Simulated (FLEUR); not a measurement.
## Energy of NbRu along an even scaling of the cell

System: NbRu (P4/mmm, 2 atoms in the cell).
Method: Kohn-Sham DFT of a periodic cell, r2SCAN, all-electron, no spin polarisation (FLEUR MaX-R8.1 (later development tree)).

The 5 runs differ only in the geometry, by an even scaling of the cell at fixed fractional positions. The structure derives from an entry of the Crystallography Open Database.

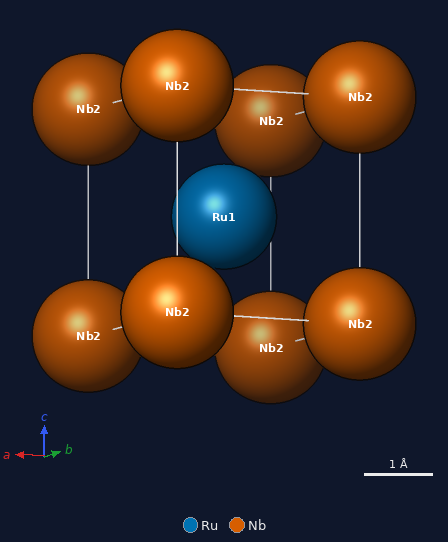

Figure 1. The structure of run 3 (spheres-only view of the cell of the calculation, seen at an oblique angle; atoms are numbered from 1 in the order of the input).

### Input of run 3
```
<?xml version="1.0" encoding="UTF-8" standalone="no"?>
<fleurInput fleurInputVersion="0.39">
   <comment>
      NbRu                                                                                                
   </comment>
   <calculationSetup>
      <cutoffs Kmax="4.26" Gmax="13.2" GmaxXC="13.2" numbands="0"/>
      <scfLoop itmax="80" minDistance="0.0001" maxIterBroyd="30" imix="Anderson" alpha="0.05" precondParam="0.0" spinf="2.0" sdNocoIR="T"/>
      <coreElectrons ctail="F" frcor="F" kcrel="0" coretail_lmax="0"/>
      <xcFunctional name="LibXC" relativisticCorrections="F">
         <LibXCName exchange="mgga_x_r2scan" correlation="mgga_c_r2scan"/>
         <AuxGGA exchange="117" correlation="130"/>
      </xcFunctional>
      <magnetism jspins="1"/>
      <soc l_soc="F" theta="0.0" phi="0.0" spav="F"/>
      <expertModes spex="0" secvar="F"/>
      <geometryOptimization l_f="F" forcealpha="1.0" forcemix="BFGS" epsdisp="0.00001" epsforce="0.00001"/>
      <ldaU l_linMix="F" mixParam="0.05" spinf="1.0"/>
   </calculationSetup>
   <cell>
      <bzIntegration valenceElectrons="29.0" mode="hist" fermiSmearingEnergy="0.00183747">
         <kPointListSelection listName="default-1"/>
         <!-- k-points included here -->
         <xi:include xmlns:xi="http://www.w3.org/2001/XInclude" href="kpts.xml"> </xi:include>
      </bzIntegration>
      <!-- symmetry operations included here -->
      <xi:include xmlns:xi="http://www.w3.org/2001/XInclude" href="sym.xml"> </xi:include>
      <bulkLattice scale="1.0000000000">
         <bravaisMatrix>
            <row-1>    5.6691783737999994     0.0000000000000000     0.0000000000000000</row-1>
            <row-2>    0.0000000000000000     5.6691783737999994     0.0000000000000000</row-2>
            <row-3>    0.0000000000000000     0.0000000000000000     6.3872743011479995</row-3>
         </bravaisMatrix>
      </bulkLattice>
   </cell>
   <atomSpecies>
      <species name="Ruthenium (Ru)" element="Ru" atomicNumber="44">
         <mtSphere radius="2.3" gridPoints="783" logIncrement="0.016"/>
         <atomicCutoffs lmax="9" lnonsphr="9"/>
         <electronConfig flipSpins="F">
            <coreConfig>(1s1/2) (2s1/2) (2p1/2) (2p3/2) (3s1/2) (3p1/2) (3p3/2) (3d3/2) (3d5/2)</coreConfig>
            <valenceConfig>(4s1/2) (4p1/2) (4p3/2) (5s1/2) (4d3/2) (4d5/2)</valenceConfig>
            <stateOccupation state="(5s1/2)" spinUp="0.500000" spinDown="0.500000"/>
            <stateOccupation state="(4d3/2)" spinUp="1.400000" spinDown="1.400000"/>
            <stateOccupation state="(4d5/2)" spinUp="2.100000" spinDown="2.100000"/>
         </electronConfig>
         <energyParameters s="5" p="5" d="4" f="4"/>
         <lo type="SCLO" l="0" n="4" eDeriv="0"/>
         <lo type="SCLO" l="1" n="4" eDeriv="0"/>
         <lo type="SCLO" l="1" n="4" eDeriv="1"/>
         <lo type="SCLO" l="2" n="4" eDeriv="2"/>
         <lo type="SCLO" l="3" n="4" eDeriv="2"/>
      </species>
      <species name="Niobium (Nb)" element="Nb" atomicNumber="41">
         <mtSphere radius="2.3" gridPoints="783" logIncrement="0.016"/>
         <atomicCutoffs lmax="9" lnonsphr="9"/>
         <electronConfig flipSpins="F">
            <coreConfig>(1s1/2) (2s1/2) (2p1/2) (2p3/2) (3s1/2) (3p1/2) (3p3/2) (3d3/2) (3d5/2)</coreConfig>
            <valenceConfig>(4s1/2) (4p1/2) (4p3/2) (5s1/2) (4d3/2) (4d5/2)</valenceConfig>
            <stateOccupation state="(5s1/2)" spinUp="0.500000" spinDown="0.500000"/>
            <stateOccupation state="(4d3/2)" spinUp="0.800000" spinDown="0.800000"/>
            <stateOccupation state="(4d5/2)" spinUp="1.200000" spinDown="1.200000"/>
         </electronConfig>
         <energyParameters s="5" p="5" d="4" f="4"/>
         <lo type="SCLO" l="0" n="4" eDeriv="0"/>
         <lo type="SCLO" l="1" n="4" eDeriv="0"/>
         <lo type="SCLO" l="1" n="4" eDeriv="1"/>
         <lo type="SCLO" l="2" n="4" eDeriv="2"/>
         <lo type="SCLO" l="3" n="4" eDeriv="2"/>
      </species>
   </atomSpecies>
   <atomGroups>
      <atomGroup species="Ruthenium (Ru)">
         <relPos label="                   1">1.000/2.000 1.000/2.000 1.000/2.000</relPos>
         <force calculate="T" relaxXYZ="TTT"/>
      </atomGroup>
      <atomGroup species="Niobium (Nb)">
         <relPos label="                   2">.0000000000 .0000000000 .0000000000</relPos>
         <force calculate="T" relaxXYZ="TTT"/>
      </atomGroup>
   </atomGroups>
   <output dos="F" band="F" slice="F">
      <checks vchk="F" cdinf="F"/>
      <bandDOS minEnergy="-.5*Htr" maxEnergy="0.5*Htr" sigma="0.015" storeEVData="T"/>
      <vacuumDOS vacdos="F" integ="F" star="F" nstars="0" locx1="0.0" locy1="0.0" locx2="0.0" locy2="0.0" nstm="0" tworkf="0.0"/>
      <unfoldingBand unfoldBand="F" supercellX="1" supercellY="1" supercellZ="1"/>
      <plotting iplot="0" polar="F">
         <plot TwoD="T" vec1="  1.0  0.0  0.0" vec2="  0.0  1.0  0.0" vec3="  0.0  0.0  1.0" zero="  0.0  0.0  0.0" file="plot"/>
      </plotting>
      <chargeDensitySlicing numkpt="0" minEigenval="0.0" maxEigenval="0.0" nnne="0" pallst="F"/>
      <specialOutput eonly="F"/>
      <moessbauerParams electricFieldGradient="T" isomerShift="T" coreHyperfine="T" valenceHyperfine="T"/>
      <magneticCircularDichroism mcd="F" energyLo="-10.0" energyUp="0.0"/>
   </output>
  <!-- We include the file relax.xml here to enable relaxations (see documentation) -->
  <xi:include xmlns:xi="http://www.w3.org/2001/XInclude" href="relax.xml"> <xi:fallback/> </xi:include>
</fleurInput>
```

Command:
```bash
inpgen -f crystal.txt -profile fastHighL; fleur_MPI
```

Run 2 has the same physical settings and fractional positions; its lattice vectors (Å) are:
```
   2.959454    0.000000    0.000000
   0.000000    2.959454    0.000000
   0.000000    0.000000    3.334319
```

### Results, with one run withheld

| run | volume per atom (Å³) | free energy per atom, from the lowest run given (meV) |
| --- | --- | --- |
| 1 | 14.297 | 128.42 |
| 2 | 14.602 | ? |
| 3 | 15.210 | 17.35 |
| 4 | 15.818 | 0.00 |
| 5 | 16.123 | 5.31 |

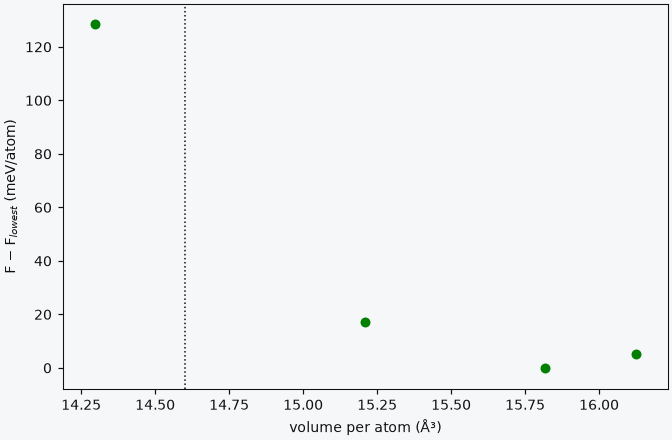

Figure 2. Free energy per atom of the runs given; the dotted line marks run 2.

What should run 2 give?

A quadratic polynomial in V^(−2/3) (the Birch–Murnaghan form), fitted to the 4 runs given, misses them by at most 0.01 meV per atom. With x = V^(−2/3) − 0.16201 Å⁻², it reads F = 10.48 + 6771.4 x + 1.0897e+06 x² (meV per atom). At run 2 it gives 78.42 meV per atom, and the run itself gives 78.46. The fit has its minimum at 15.787 Å³ per atom, where V d²F/dV² gives 248 GPa. Cell shape and fractional positions are held, so this is the stiffness under even scaling; the relaxed bulk modulus wasn't computed.

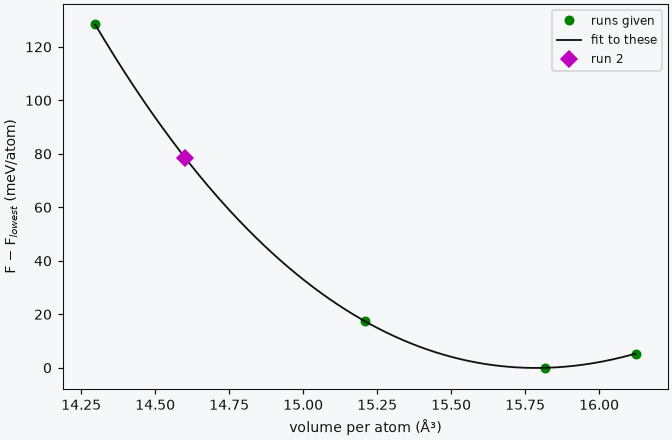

Figure 3. The fit and the withheld run.

### End of the output (run 2)
```
[...]
The functional 'Perdew, Burke & Ernzerhof' is a correlation functional, it belongs to the 'GGA' family and is defined in the reference(s):
[1] J. P. Perdew, K. Burke, and M. Ernzerhof.,  Phys. Rev. Lett. 77, 3865 (1996)
[2] J. P. Perdew, K. Burke, and M. Ernzerhof.,  Phys. Rev. Lett. 78, 1396 (1997)
 Using same functional for VXC and EXC

 Iteration:    15   Distance:       0.00431072 me/bohr^3
The functional 'Hammer, Hansen, and Norskov' is an exchange functional, it belongs to the 'GGA' family and is defined in the reference(s):
[1] B. Hammer, L. B. Hansen, and J. K. Nørskov.,  Phys. Rev. B 59, 7413 (1999)
The functional 'Perdew, Burke & Ernzerhof' is a correlation functional, it belongs to the 'GGA' family and is defined in the reference(s):
[1] J. P. Perdew, K. Burke, and M. Ernzerhof.,  Phys. Rev. Lett. 77, 3865 (1996)
[2] J. P. Perdew, K. Burke, and M. Ernzerhof.,  Phys. Rev. Lett. 78, 1396 (1997)
 Using same functional for VXC and EXC

 Iteration:    16   Distance:       0.00043190 me/bohr^3
The functional 'Hammer, Hansen, and Norskov' is an exchange functional, it belongs to the 'GGA' family and is defined in the reference(s):
[1] B. Hammer, L. B. Hansen, and J. K. Nørskov.,  Phys. Rev. B 59, 7413 (1999)
The functional 'Perdew, Burke & Ernzerhof' is a correlation functional, it belongs to the 'GGA' family and is defined in the reference(s):
[1] J. P. Perdew, K. Burke, and M. Ernzerhof.,  Phys. Rev. Lett. 77, 3865 (1996)
[2] J. P. Perdew, K. Burke, and M. Ernzerhof.,  Phys. Rev. Lett. 78, 1396 (1997)
 Using same functional for VXC and EXC

 Iteration:    17   Distance:       0.00030677 me/bohr^3
The functional 'Hammer, Hansen, and Norskov' is an exchange functional, it belongs to the 'GGA' family and is defined in the reference(s):
[1] B. Hammer, L. B. Hansen, and J. K. Nørskov.,  Phys. Rev. B 59, 7413 (1999)
The functional 'Perdew, Burke & Ernzerhof' is a correlation functional, it belongs to the 'GGA' family and is defined in the reference(s):
[1] J. P. Perdew, K. Burke, and M. Ernzerhof.,  Phys. Rev. Lett. 77, 3865 (1996)
[2] J. P. Perdew, K. Burke, and M. Ernzerhof.,  Phys. Rev. Lett. 78, 1396 (1997)
 Using same functional for VXC and EXC

 Iteration:    18   Distance:       0.00007040 me/bohr^3

 ********************************************************************
 Run finished successfully
 Stop message:
   all done
 ********************************************************************
```

Timing: 5 timed runs behind this (r2SCAN equation of state; inputs of 2 atoms) took 67 to 78 s of wall time each (median 72 s), on one thread of Arm Neoverse V1. The hosts were shared, so the times are rough.
